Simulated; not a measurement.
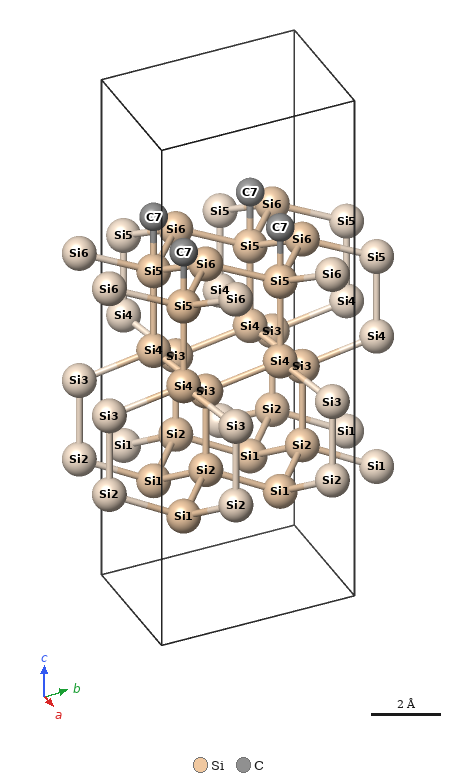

**Figure 1.** The starting structure (ball-and-stick view of the 2 × 2 repeat of the cell, with the vacuum cut short, seen slightly off an axis; neighbours outside the cell are drawn fainter; atoms are numbered from 1 in the order of the input).

## Geometry relaxation, with input and output: Si$_{6}$C (part 1 of 3)

The run: geometry relaxation of Si$_{6}$C (slab, 7 atoms in the cell). Method and program: DFT PBE, scalar-relativistic, plane waves, PAW, PAW set soft_1, spin-polarised.

The structure derives from a Materials Project entry. The input holds or restrains some coordinates. Figures and captions count atoms from 1; the log counts them from 0 in places.

**The program's output**
```
Engine: dft, x86_64-unknown-linux-gnu
Pseudopotentials: kind: paw
Pseudopotential: Si, paw, valence charge 4, recommended cutoff 420 eV (normal), [file]
Pseudopotential: C, paw, valence charge 4, recommended cutoff 420 eV (normal), [file]
Functional definition: PBE
  parameter kappa = 0.804
  parameter beta = 0.06672455060314922
  exchange = pbe_x(kappa = kappa, mu = beta*pi^2/3)
  correlation = pbe_c(beta = beta)
Crystal: 7 atoms, lattice volume = 289.399 Å³
Basis set: ecut = 420 eV, 5667 PW (Γ), exchange–correlation on 54×54×320 points (8 copies of the dense FFT grid, shifted against one another)
Bands: 22, of which v1, the nominal top of the filled ones, is band 14 counted from 1 (13 counted from 0)
Symmetry: 6 space group operations
k-points: 12 of 81 (time reversal used)
Non-local potential: Si, projectors of the file, l = 0: 2, l = 1: 2, l = 2: 1
Non-local potential: C, projectors of the file, l = 0: 2, l = 1: 2, l = 2: 1
PAW form: soft (Blöchl's): semilocal exchange-correlation on the pseudo side does not see the compensation charge
PAW one-centre angular grid: Si, 110 points (default); XC on 64 Gauss nodes
PAW one-centre angular grid: C, 110 points (default); XC on 64 Gauss nodes
Initial density: superposition of atomic densities (neutral atoms: chi_scale 0, normalization atom)
Starting moments: Σ|m| = 2 μB on 1 of 7 sites
Initial wavefunctions: pseudopotential atomic-orbital guess
Functional: x = pbe(κ = 0.804, μ = 0.2195149727645171), c = pbe(β = 0.06672455060314922)
SCF iter   1: F=—  HF=-4059.826493 eV  |F-HF|=—  |Δ(HF+E_count)|=         —  Δρ=3.50e-2 (↑1.69e-2 ↓3.50e-2)  dr2=2.03e1  dr2_m=5.05e-1  M=0.644 μB ∫|m|=0.906 μB  β_m=0.30  ethr=3.10e-3  p=0.000 e·Å  D=8.77e-8 V/Å  ΔV_dip=-0.00 eV  dr2_dipole=8.65e0  V_vac-E_F(+/−)=6.51/6.51 eV  ⟨swp⟩=10.9  Hψ=4358  notcnv=0
efield: sawtooth ramp at fractional position 0.8349 (placed from the atoms, in the widest stretch of the axis that holds none; the zero of the levels goes with the place), width 0.0400; the density the first Hamiltonian is built on has a dipole p = 0.000 e·Å; the dipole correction subtracts the counter field D = 8.77e-8 V/Å, which shifts the + side's vacuum level by -0.00 eV against the − side's; the planar-averaged density in the ramp window peaks in size at 1.3e-7 e/Å³
preconditioner: auto → LDOS  [metal: Δε(μ)=0.024 eV  Ē_g=7.981 eV  σ=0.050 eV  W_gap=0.27  n_scr=12 (ndim 8)  ℏωp=11.5 eV  f_vac=0.470  D(μ)=3.53/eV (n_scr^D=10)]
spin=Collinear: LDOS preconditioning applied to the charge; magnetization (m = ρ↑ − ρ↓) channel mixes plain (no charge-response kernel on spin).
SCF iter   2: F=—  HF=-4059.119940 eV  |F-HF|=—  |Δ(HF+E_count)|=   7.07e-1  Δρ=2.58e-2 (↑1.19e-2 ↓2.58e-2)  dr2=1.50e1  dr2_m=2.70e-1  M=0.602 μB ∫|m|=0.809 μB  β_m=0.30  ethr=3.10e-3  p=-0.009 e·Å  D=-5.52e-3 V/Å  ΔV_dip=0.12 eV  dr2_dipole=7.76e0  V_vac-E_F(+/−)=6.30/6.17 eV  ⟨swp⟩=2.8  Hψ=1062  notcnv=0  defer=53  κ⁻¹=1.0e0(r=1)
SCF iter   3: F=—  HF=-4058.286656 eV  |F-HF|=—  |Δ(HF+E_count)|=   8.33e-1  Δρ=1.28e-2 (↑1.28e-2 ↓9.28e-3)  dr2=2.30e0  dr2_m=1.72e-1  M=0.557 μB ∫|m|=0.800 μB  β_m=0.30  ethr=3.10e-3  p=-0.085 e·Å  D=-5.33e-2 V/Å  ΔV_dip=1.20 eV  dr2_dipole=8.65e-1  V_vac-E_F(+/−)=6.06/4.86 eV  ⟨swp⟩=4.0  Hψ=1171  notcnv=0  defer=53  κ⁻¹=1.1e-2(r=2)
SCF iter   4: F=—  HF=-4058.205521 eV  |F-HF|=—  |Δ(HF+E_count)|=   8.11e-2  Δρ=9.23e-3 (↑5.55e-3 ↓9.23e-3)  dr2=3.44e-1  dr2_m=1.27e-1  M=0.400 μB ∫|m|=0.669 μB  β_m=0.30  ethr=3.10e-3  p=-0.104 e·Å  D=-6.49e-2 V/Å  ΔV_dip=1.46 eV  dr2_dipole=1.67e-1  V_vac-E_F(+/−)=6.58/5.12 eV  ⟨swp⟩=2.8  Hψ=1200  notcnv=0  defer=63  κ⁻¹=1.5e-3(r=3)
SCF iter   5: F=—  HF=-4058.233774 eV  |F-HF|=—  |Δ(HF+E_count)|=   2.83e-2  Δρ=6.06e-3 (↑6.06e-3 ↓5.57e-3)  dr2=2.62e-2  dr2_m=8.67e-2  M=0.410 μB ∫|m|=0.654 μB  β_m=0.30  ethr=1.23e-3  p=-0.122 e·Å  D=-7.64e-2 V/Å  ΔV_dip=1.72 eV  dr2_dipole=1.66e-4  V_vac-E_F(+/−)=6.62/4.90 eV  ⟨swp⟩=2.1  Hψ=608  notcnv=0  defer=63  κ⁻¹=9.5e-5(r=4)
SCF iter   6: F=—  HF=-4058.278568 eV  |F-HF|=—  |Δ(HF+E_count)|=   4.48e-2  Δρ=4.68e-3 (↑4.65e-3 ↓4.68e-3)  dr2=1.72e-2  dr2_m=5.69e-2  M=0.467 μB ∫|m|=0.679 μB  β_m=0.30  ethr=9.35e-5  p=-0.127 e·Å  D=-7.91e-2 V/Å  ΔV_dip=1.78 eV  dr2_dipole=8.31e-3  V_vac-E_F(+/−)=6.65/4.87 eV  ⟨swp⟩=2.2  Hψ=941  notcnv=0  defer=63  κ⁻¹=2.1e-5(r=5)
SCF iter   7: F=—  HF=-4058.307325 eV  |F-HF|=—  |Δ(HF+E_count)|=   2.88e-2  Δρ=3.88e-3 (↑3.80e-3 ↓3.88e-3)  dr2=4.52e-3  dr2_m=3.87e-2  M=0.532 μB ∫|m|=0.718 μB  β_m=0.30  ethr=6.13e-5  p=-0.136 e·Å  D=-8.48e-2 V/Å  ΔV_dip=1.91 eV  dr2_dipole=2.91e-6  V_vac-E_F(+/−)=6.74/4.83 eV  ⟨swp⟩=2.1  Hψ=702  notcnv=0  defer=63  κ⁻¹=9.7e-6(r=6)
SCF iter   8: F=—  HF=-4058.330330 eV  |F-HF|=—  |Δ(HF+E_count)|=   2.30e-2  Δρ=3.44e-3 (↑3.44e-3 ↓3.16e-3)  dr2=4.63e-3  dr2_m=2.83e-2  M=0.612 μB ∫|m|=0.776 μB  β_m=0.30  ethr=1.61e-5  p=-0.140 e·Å  D=-8.77e-2 V/Å  ΔV_dip=1.98 eV  dr2_dipole=5.68e-4  V_vac-E_F(+/−)=6.76/4.78 eV  ⟨swp⟩=2.3  Hψ=927  notcnv=0  defer=61  κ⁻¹=3.0e-6(r=7)
SCF iter   9: F=—  HF=-4058.351000 eV  |F-HF|=—  |Δ(HF+E_count)|=   2.07e-2  Δρ=2.99e-3 (↑2.72e-3 ↓2.99e-3)  dr2=1.35e-3  dr2_m=2.14e-2  M=0.688 μB ∫|m|=0.835 μB  β_m=1.20  ethr=1.61e-5  p=-0.139 e·Å  D=-8.70e-2 V/Å  ΔV_dip=1.96 eV  dr2_dipole=1.65e-4  V_vac-E_F(+/−)=6.75/4.79 eV  ⟨swp⟩=2.5  Hψ=862  notcnv=0  defer=61
Mixer restart at iter 9: flushing history
spin-set hold released at iteration 9 (site moments contracting): the magnetisation degrees of freedom join the quasi-Newton model from the next iteration; the mixer history was flushed
SCF iter  10: F=—  HF=-4058.406977 eV  |F-HF|=—  |Δ(HF+E_count)|=   5.60e-2  Δρ=1.35e-3 (↑7.89e-4 ↓1.35e-3)  dr2=2.78e-2  dr2_m=2.72e-3  M=0.784 μB ∫|m|=0.913 μB  β_m=0.38  ethr=4.83e-6  p=-0.138 e·Å  D=-8.65e-2 V/Å  ΔV_dip=1.95 eV  dr2_dipole=1.54e-2  V_vac-E_F(+/−)=6.63/4.68 eV  ⟨swp⟩=3.5  Hψ=1465  notcnv=0  defer=61
density mixer auto → msr1: a metal under ldos (density of states about μ 0.78 of a free-electron gas's, 12 screened modes)
SCF iter  11: F=—  HF=-4058.407866 eV  |F-HF|=—  |Δ(HF+E_count)|=   8.89e-4  Δρ=1.14e-3 (↑8.18e-4 ↓1.14e-3)  dr2=8.88e-3  dr2_m=2.42e-3  M=0.781 μB ∫|m|=0.912 μB  β_m=0.69  ethr=4.83e-6  p=-0.140 e·Å  D=-8.75e-2 V/Å  ΔV_dip=1.97 eV  dr2_dipole=4.51e-3  V_vac-E_F(+/−)=6.64/4.67 eV  ⟨swp⟩=1.9  Hψ=694  notcnv=0  defer=61
SCF iter  12: F=—  HF=-4058.415780 eV  |F-HF|=—  |Δ(HF+E_count)|=   7.91e-3  Δρ=1.65e-4 (↑1.65e-4 ↓1.45e-4)  dr2=2.91e-3  dr2_m=2.70e-5  M=0.789 μB ∫|m|=0.927 μB  β_m=0.67  ethr=4.83e-6  p=-0.142 e·Å  D=-8.86e-2 V/Å  ΔV_dip=2.00 eV  dr2_dipole=1.88e-3  V_vac-E_F(+/−)=6.63/4.63 eV  ⟨swp⟩=3.2  Hψ=1187  notcnv=0  defer=61
SCF iter  13: F=—  HF=-4058.415721 eV  |F-HF|=—  |Δ(HF+E_count)|=   5.90e-5  Δρ=9.02e-5 (↑7.42e-5 ↓9.02e-5)  dr2=4.70e-4  dr2_m=1.20e-5  M=0.787 μB ∫|m|=0.925 μB  β_m=0.83  ethr=4.83e-6  p=-0.143 e·Å  D=-8.93e-2 V/Å  ΔV_dip=2.01 eV  dr2_dipole=3.01e-4  V_vac-E_F(+/−)=6.63/4.62 eV  ⟨swp⟩=1.2  Hψ=552  notcnv=0  defer=60
SCF iter  14: F=—  HF=-4058.415742 eV  |F-HF|=—  |Δ(HF+E_count)|=   2.15e-5  Δρ=3.69e-5 (↑2.40e-5 ↓3.69e-5)  dr2=9.31e-5  dr2_m=1.29e-6  M=0.784 μB ∫|m|=0.921 μB  β_m=0.74  ethr=1.68e-6  p=-0.144 e·Å  D=-9.01e-2 V/Å  ΔV_dip=2.03 eV  dr2_dipole=3.53e-5  V_vac-E_F(+/−)=6.64/4.60 eV  ⟨swp⟩=1.5  Hψ=485  notcnv=0  defer=60
SCF iter  15: F=—  HF=-4058.415738 eV  |F-HF|=—  |Δ(HF+E_count)|=   4.39e-6  Δρ=1.61e-5 (↑1.61e-5 ↓1.61e-5)  dr2=5.97e-6  dr2_m=5.72e-7  M=0.784 μB ∫|m|=0.921 μB  β_m=0.82  ethr=5.58e-8  p=-0.144 e·Å  D=-9.01e-2 V/Å  ΔV_dip=2.03 eV  dr2_dipole=3.78e-6  V_vac-E_F(+/−)=6.64/4.61 eV  ⟨swp⟩=14.7  Hψ=3930  notcnv=0
SCF iter  16: F=—  HF=-4058.415739 eV  |F-HF|=—  |Δ(HF+E_count)|=   1.54e-6  Δρ=9.22e-6 (↑6.01e-6 ↓9.22e-6)  dr2=1.62e-6  dr2_m=1.35e-7  M=0.784 μB ∫|m|=0.920 μB  β_m=0.91  ethr=2.13e-8  p=-0.144 e·Å  D=-9.00e-2 V/Å  ΔV_dip=2.03 eV  dr2_dipole=7.69e-7  V_vac-E_F(+/−)=6.64/4.61 eV  ⟨swp⟩=5.7  Hψ=1970  notcnv=0
SCF iter  17: F=-4058.415740 eV  HF=-4058.415740 eV  |F-HF|=1.04e-7  |Δ(HF+E_count)|=   5.05e-7  Δρ=2.36e-6 (↑2.36e-6 ↓1.68e-6)  dr2=1.16e-7  dr2_m=4.03e-9  M=0.783 μB ∫|m|=0.920 μB  ethr=5.80e-9  p=-0.144 e·Å  D=-9.00e-2 V/Å  ΔV_dip=2.03 eV  dr2_dipole=2.38e-8  V_vac-E_F(+/−)=6.64/4.61 eV  ⟨swp⟩=5.4  Hψ=1980  notcnv=0
SCF 1 converged in 17 iterations: F = -4058.415740 eV  dr2 = 1.16e-7
  greatest PAW one-centre occupation: 0.736 electrons in one spin orbital (limit 2), on the C atom at site 6 (counted from 0), in its partial waves of l = 0
relax step   1: F+E_penalty+E_count = -4058.41573962 eV  Δ(F+E_penalty+E_count) = +0.000e0 eV  max|allowed force component| = 4.835e0 eV/Å  Δτ_max = 0.0000 Å  (17 SCF iters, dr2 threshold 1.56e-5 eV, accepted)
Initial density: handed on by an earlier stage of this run
Starting moments: Σ|m| = 2 μB on 1 of 7 sites; this step starts from the density that it was given
Initial wavefunctions: those handed on with the density
iter 1 solved again at ethr=5.42e-4 eV; its pass at ethr=3.10e-3 eV (dr2=1.52e-1 eV) is discarded
SCF iter   1: F=—  HF=-4058.643487 eV  |F-HF|=—  |Δ(HF+E_count)|=         —  Δρ=3.13e-3 (↑2.45e-3 ↓3.13e-3)  dr2=1.51e-1  dr2_m=5.74e-3  M=0.773 μB ∫|m|=0.961 μB  β_m=1.20  ethr=5.42e-4  p=-0.144 e·Å  D=-9.00e-2 V/Å  ΔV_dip=2.03 eV  dr2_dipole=3.88e-2  V_vac-E_F(+/−)=6.61/4.59 eV  ⟨swp⟩=1.0  Hψ=1898  notcnv=0  defer=63
efield: sawtooth ramp at fractional position 0.8349 (handed on by an earlier solve), width 0.0400; the density the first Hamiltonian is built on has a dipole p = -0.144 e·Å; the dipole correction subtracts the counter field D = -9.00e-2 V/Å, which shifts the + side's vacuum level by +2.03 eV against the − side's; the planar-averaged density in the ramp window peaks in size at 4.7e-7 e/Å³
preconditioner: auto → LDOS  [metal: Δε(μ)=0.024 eV  Ē_g=7.771 eV  σ=0.050 eV  W_gap=0.27  n_scr=12 (ndim 8)  ℏωp=11.6 eV  f_vac=0.480  D(μ)=1.06/eV (n_scr^D=4)]
spin=Collinear: LDOS preconditioning applied to the charge; magnetization (m = ρ↑ − ρ↓) channel mixes plain (no charge-response kernel on spin).
SCF iter   2: F=—  HF=-4058.638116 eV  |F-HF|=—  |Δ(HF+E_count)|=   5.37e-3  Δρ=1.29e-3 (↑1.29e-3 ↓1.18e-3)  dr2=2.41e-2  dr2_m=1.00e-4  M=0.778 μB ∫|m|=0.943 μB  β_m=1.20  ethr=5.38e-4  p=-0.142 e·Å  D=-8.89e-2 V/Å  ΔV_dip=2.00 eV  dr2_dipole=5.66e-3  V_vac-E_F(+/−)=6.61/4.61 eV  ⟨swp⟩=2.0  Hψ=532  notcnv=0  defer=63  κ⁻¹=1.0e0(r=1)
preconditioner: auto → none  [insulator: Δε(μ)=0.062 eV  Ē_g=7.773 eV  σ=0.050 eV  W_gap=0.51  n_scr=12 (ndim 8)  ℏωp=11.6 eV  f_vac=0.480  D(μ)=0.76/eV (n_scr^D=4)  ε∞_Penn≈3.2]
density mixer auto → broyden: gapped, with few screened modes (density of states about μ 0.77 of a free-electron gas's, 12 screened modes)
SCF iter   3: F=—  HF=-4058.635914 eV  |F-HF|=—  |Δ(HF+E_count)|=   2.20e-3  Δρ=5.52e-4 (↑5.09e-4 ↓5.52e-4)  dr2=1.31e-2  dr2_m=2.24e-5  M=0.781 μB ∫|m|=0.945 μB  β_m=1.20  ethr=8.60e-5  p=-0.138 e·Å  D=-8.61e-2 V/Å  ΔV_dip=1.94 eV  dr2_dipole=7.23e-3  V_vac-E_F(+/−)=6.65/4.71 eV  ⟨swp⟩=2.2  Hψ=727  notcnv=0  defer=63  κ⁻¹=9.8e-2(r=2)
SCF iter   4: F=—  HF=-4058.635529 eV  |F-HF|=—  |Δ(HF+E_count)|=   3.84e-4  Δρ=5.18e-4 (↑4.79e-4 ↓5.18e-4)  dr2=8.11e-3  dr2_m=7.82e-6  M=0.778 μB ∫|m|=0.938 μB  β_m=1.20  ethr=4.67e-5  p=-0.146 e·Å  D=-9.14e-2 V/Å  ΔV_dip=2.06 eV  dr2_dipole=4.15e-3  V_vac-E_F(+/−)=6.66/4.60 eV  ⟨swp⟩=1.1  Hψ=542  notcnv=0  defer=63  κ⁻¹=7.7e-3(r=3)
SCF iter   5: F=—  HF=-4058.635223 eV  |F-HF|=—  |Δ(HF+E_count)|=   3.06e-4  Δρ=2.69e-4 (↑2.69e-4 ↓2.57e-4)  dr2=4.17e-4  dr2_m=1.12e-6  M=0.781 μB ∫|m|=0.942 μB  β_m=1.20  ethr=2.89e-5  p=-0.144 e·Å  D=-9.00e-2 V/Å  ΔV_dip=2.03 eV  dr2_dipole=5.72e-5  V_vac-E_F(+/−)=6.66/4.63 eV  ⟨swp⟩=1.0  Hψ=486  notcnv=0  defer=63  κ⁻¹=2.0e-3(r=4)
SCF iter   6: F=—  HF=-4058.635235 eV  |F-HF|=—  |Δ(HF+E_count)|=   1.22e-5  Δρ=1.53e-4 (↑1.53e-4 ↓1.46e-4)  dr2=1.03e-4  dr2_m=3.30e-7  M=0.781 μB ∫|m|=0.942 μB  β_m=1.20  ethr=1.49e-6  p=-0.144 e·Å  D=-9.03e-2 V/Å  ΔV_dip=2.03 eV  dr2_dipole=1.24e-6  V_vac-E_F(+/−)=6.67/4.64 eV  ⟨swp⟩=2.0  Hψ=787  notcnv=0  defer=63  κ⁻¹=6.1e-4(r=5)
SCF iter   7: F=-4058.635260 eV  HF=-4058.635258 eV  |F-HF|=2.55e-6  |Δ(HF+E_count)|=   2.22e-5  Δρ=4.87e-5 (↑4.35e-5 ↓4.87e-5)  dr2=1.03e-5  dr2_m=1.20e-7  M=0.781 μB ∫|m|=0.943 μB  ethr=3.57e-7  p=-0.145 e·Å  D=-9.04e-2 V/Å  ΔV_dip=2.04 eV  dr2_dipole=2.70e-8  V_vac-E_F(+/−)=6.67/4.63 eV  ⟨swp⟩=11.5  Hψ=3415  notcnv=0
SCF 2 converged in 7 iterations: F = -4058.635260 eV  dr2 = 1.03e-5
relax step   2: F+E_penalty+E_count = -4058.63526006 eV  Δ(F+E_penalty+E_count) = -2.195e-1 eV  max|allowed force component| = 2.510e0 eV/Å  Δτ_max = 0.0607 Å  (7 SCF iters, dr2 threshold 1.00e-4 eV, accepted)
iter 1 solved again at ethr=1.27e-3 eV; its pass at ethr=3.10e-3 eV (dr2=3.55e-1 eV) is discarded
```

Time and hardware: a run of the PBE relaxation behind this (7 atoms in its input) took 1.8 min of wall time on one thread of Arm Neoverse V1, with a peak memory of 0.49 GiB. Command: `dft run input.yaml --threads 1 --pin off --max-ram 3072MiB --backend cpu --events-out ev --progress --plain --runs-dir out`. The host was shared, and the program was a development build.
